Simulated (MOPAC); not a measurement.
# C8H6 (phenylacetylene) at AM1

Aim: a geometry optimisation of C8H6 (phenylacetylene). 

Program for the calculation: MOPAC 23.2.5.

6 further runs of the same task are left out: 1 that didn't finish, 5 set aside as unsound or not needed.

**Experimental background.**

From NIST CCCBDB, for the gas: dipole moment 0.66 D.

The results are compared with them further down.

## (1) The system as given

C8H6 has 14 atoms, charge 0, and is taken as a singlet. As SMILES, `C#Cc1ccccc1`. All atoms were displaced at random from a relaxed shape. The run starts from this shape.

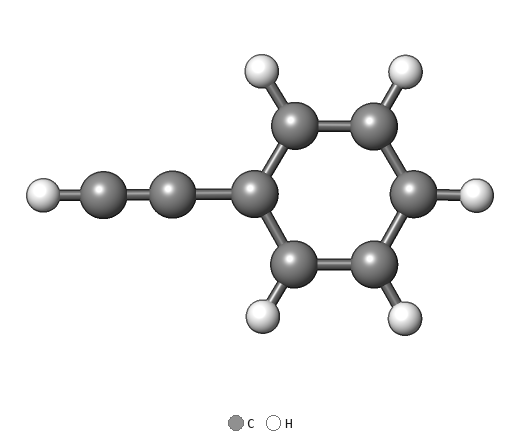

Viewed from a chosen angle; carbon grey, hydrogen white.

## (2) A geometry optimisation at AM1

Input file job.mop:

```
AM1 MULLIK CYCLES=300 BONDS DISP GNORM=0.05 THREADS=1 AUX(PRECISION=6)
C8H6

C      1.317443    -0.525742     3.016242
C      0.848722    -0.330690     1.929765
C      0.275645    -0.090591     0.648008
C      0.558000     1.057974    -0.054535
C      0.017524     1.258021    -1.292950
C     -0.807980     0.330881    -1.853902
C     -1.089525    -0.863607    -1.177115
C     -0.558791    -1.069037     0.089222
H      1.727694    -0.691025     3.961587
H      1.236797     1.799953     0.415591
H      0.252084     2.174645    -1.844858
H     -1.230331     0.466836    -2.851440
H     -1.746180    -1.607603    -1.607510
H     -0.763544    -1.954200     0.627022
```

The run is started by

```
mopac job.mop
```

job.out:

```text
MOPAC v23.2.5
AM1 CALCULATION RESULTS
[...]
 *  GNORM      - EXIT WHEN GRADIENT NORM DROPS BELOW 0.050
[...]
           Empirical Formula: C8 H6  =    14 atoms
      MOLECULAR POINT GROUP   :   C2v
[...]
 CYCLE:     1 TIME:   0.008 TIME LEFT:  2.00D  GRAD.:   117.919 HEAT:  80.15007
[...]
 CYCLE:    50 TIME:   0.004 TIME LEFT:  2.00D  GRAD.:     0.050 HEAT:  76.40057
[...]
     SCF FIELD WAS ACHIEVED
[...]
                              SUM =         76.40057 KCAL/MOL = FINAL HEAT OF FORMATION
          TOTAL ENERGY            =      -1104.43195 EV
          ELECTRONIC ENERGY       =      -4591.12908 EV
          CORE-CORE REPULSION     =       3486.69714 EV
          COSMO AREA              =        149.07 SQUARE ANGSTROMS
          COSMO VOLUME            =        140.27 CUBIC ANGSTROMS
          GRADIENT NORM           =          0.04969          =       0.01328 PER ATOM
          IONIZATION POTENTIAL    =          9.290473 EV
          HOMO LUMO ENERGIES (EV) =         -9.290  0.001
          NO. OF FILLED LEVELS    =         19
          MOLECULAR WEIGHT        =        102.1354         POINT GROUP:  C2v
[...]
              NET ATOMIC CHARGES AND DIPOLE CONTRIBUTIONS
  ATOM NO.   TYPE          CHARGE      No. of ELECS.   s-Pop       p-Pop
    1          C          -0.196351        4.1964     1.25307     2.94328
    2          C          -0.127967        4.1280     1.19742     2.93054
    3          C           0.024102        3.9759     1.15611     2.81978
    4          C          -0.106585        4.1066     1.21935     2.88723
    5          C          -0.133611        4.1336     1.21774     2.91587
    6          C          -0.121535        4.1215     1.21910     2.90243
    7          C          -0.133634        4.1336     1.21777     2.91587
    8          C          -0.106547        4.1065     1.21933     2.88721
    9          H           0.224393        0.7756     0.77561
   10          H           0.138684        0.8613     0.86132
   11          H           0.133815        0.8662     0.86618
   12          H           0.132741        0.8673     0.86726
[...]
 DIPOLE           X         Y         Z       TOTAL
 POINT-CHG.    -0.164     0.065    -0.382     0.421
 HYBRID         0.065    -0.025     0.149     0.164
 SUM           -0.099     0.040    -0.234     0.257
[...]
 * JOB ENDED NORMALLY *
[...]
```

It took 0.32 s on 1 thread of Arm Neoverse N1, shared host.

Steps, from the record of the run:

| step | energy from the first frame kept (eV) | largest force (eV/Å) |
| --- | --- | --- |
| 0 | 0.0000 | 2.3053 |
| 2 | -0.1210 | 1.4404 |
| 4 | -0.1524 | 0.7381 |
| 6 | -0.1600 | 0.2738 |
| 8 | -0.1610 | 0.2995 |
| 10 | -0.1616 | 0.2209 |
| 12 | -0.1621 | 0.1278 |
| 14 | -0.1622 | 0.1081 |
| 16 | -0.1621 | 0.1060 |
| 18 | -0.1619 | 0.1706 |
| 20 | -0.1624 | 0.0518 |
| 22 | -0.1624 | 0.0493 |
| 24 | -0.1625 | 0.0240 |
| 26 | -0.1625 | 0.0112 |
| 28 | -0.1625 | 0.0065 |
| 30 | -0.1626 | 0.0101 |
| 32 | -0.1626 | 0.0069 |
| 34 | -0.1626 | 0.0040 |
| 36 | -0.1626 | 0.0315 |
| 38 | -0.1626 | 0.0118 |
| 40 | -0.1626 | 0.0070 |
| 42 | -0.1626 | 0.0012 |
| 44 | -0.1626 | 0.0074 |
| 46 | -0.1626 | 0.0017 |
| 48 | -0.1626 | 0.0030 |
| 49 | -0.1626 | 0.0013 |

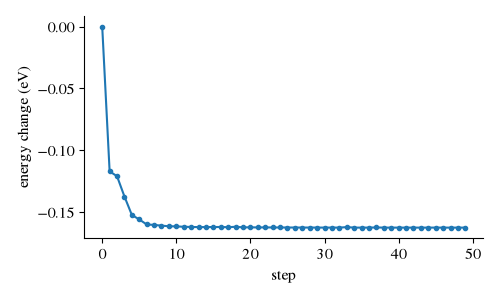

Energy along the run.

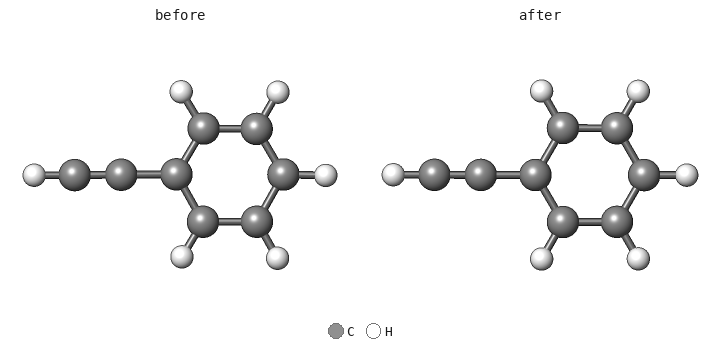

Before and after, at one scale.

After the run. Bond lengths: C1–C2 1.198 Å, C2–C3 1.409 Å, C3–C4 1.405 Å, C4–C5 1.393 Å, C5–C6 1.395 Å, C6–C7 1.395 Å, C3–C8 1.405 Å, C7–C8 1.393 Å, C1–H9 1.060 Å, C4–H10 1.100 Å, C5–H11 1.100 Å, C6–H12 1.100 Å, C7–H13 1.100 Å, C8–H14 1.100 Å. Some angles: C1–C2–C3 180.0°, C2–C3–C4 120.3°, C2–C3–C8 120.3°, C4–C3–C8 119.4°, C3–C4–C5 120.1°, C4–C5–C6 120.3°, C5–C6–C7 119.9°, C6–C7–C8 120.3°, C3–C8–C7 120.1°, C2–C1–H9 180.0°.

## (3) Results

At AM1:

| quantity | value |
| --- | --- |
| total energy at the end | -40.58713 Eh |
| dipole moment | 0.26 D |
| HOMO energy | -9.29 eV |
| LUMO energy | 0.00 eV |
| HOMO–LUMO gap | 9.29 eV |
| heat of formation | 76.4 kcal/mol |

**Reading.** At the final geometry: Bond lengths: C1–C2 1.198 Å, C2–C3 1.409 Å, C3–C4 1.405 Å, C4–C5 1.393 Å, C5–C6 1.395 Å, C6–C7 1.395 Å, C3–C8 1.405 Å, C7–C8 1.393 Å, C1–H9 1.060 Å, C4–H10 1.100 Å, C5–H11 1.100 Å, C6–H12 1.100 Å, C7–H13 1.100 Å, C8–H14 1.100 Å. Some angles: C1–C2–C3 180.0°, C2–C3–C4 120.3°, C2–C3–C8 120.3°, C4–C3–C8 119.4°, C3–C4–C5 120.1°, C4–C5–C6 120.3°, C5–C6–C7 119.9°, C6–C7–C8 120.3°, C3–C8–C7 120.1°, C2–C1–H9 180.0°. The optimisation took 49 steps and changed the energy by -0.163 eV. Experiment gives 0.66 D for the dipole moment (NIST CCCBDB), so the computed value is 0.40 D (61 %) too low.
